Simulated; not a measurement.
## Glassy 75SiO2-11Al2O3-11K2O-2BeO (mol %) (141 atoms): a reference run and its variants

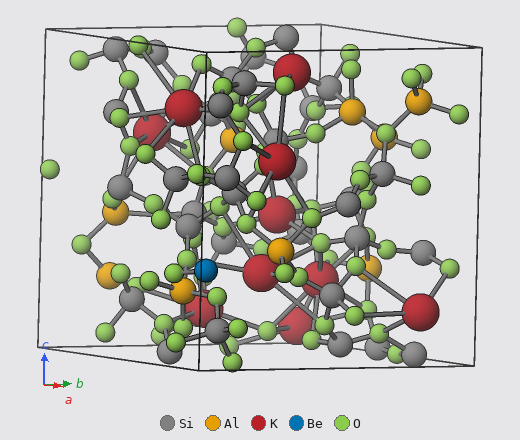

The cell (silicon grey, aluminium orange, potassium red, beryllium blue, oxygen green). Bonds to atoms that aren't drawn are left out. Some periodic images of atoms are drawn too.

Density of this cell: 2.54 g/cm³. The cell holds 141 atoms: 33 Si, 10 Al, 10 K, 1 Be and 87 O. Its edges and angles: a = 12.494 Å, b = 12.494 Å, c = 12.494 Å, α = 90.0°, β = 90.0°, γ = 90.0°. 141 atoms (33 Si, 10 Al, 10 K, 1 Be, 87 O) placed at random at 2.41 g/cm³, melted at 4000 K for 10 ps at fixed volume with the Morse and Coulomb pair potential with partial charges (Pedone, Malavasi, Menziani, Cormack and Segre, J. Phys. Chem. B 110, 11780 (2006)). Quenched from 4000 K to 300 K at 50 K/ps and fixed volume, held 10 ps at zero pressure.

Geometry: as built.

Reference run: Kohn-Sham DFT, PBE, PAW (set soft_2), plane waves, cutoff 420 eV, Γ point, fixed occupations.

- r.m.s. force component: 1.41 eV/Å
- pressure: 5.952 GPa
- gap (highest filled to lowest empty level): 3.845 eV
- SCF cycles: 9
- time: 27 s on 8 threads of Arm Neoverse V2, shared host

Variants, in no order:
A. cutoff 250 eV
B. own harder PAW set (960 eV)
C. k-mesh 2×2×2
D. rPW86 exchange with PBE correlation+rVV10

Q: Order the variants from the smallest to the largest r.m.s. change of the forces.

C, B, D, A.

| variant | Δ force, r.m.s. (meV/Å) | share of r.m.s. force (%) |
| --- | --- | --- |
| C. k-mesh 2×2×2 | 0.877 | 0.0622 |
| B. own harder PAW set (960 eV) | 7.17 | 0.508 |
| D. rPW86 exchange with PBE correlation+rVV10 | 52.3 | 3.71 |
| A. cutoff 250 eV | 133 | 9.42 |

[Hosts, paths, dates, database ids (printed as entryN), source tags and the programs' standing remarks are cut or masked in the printed files.]
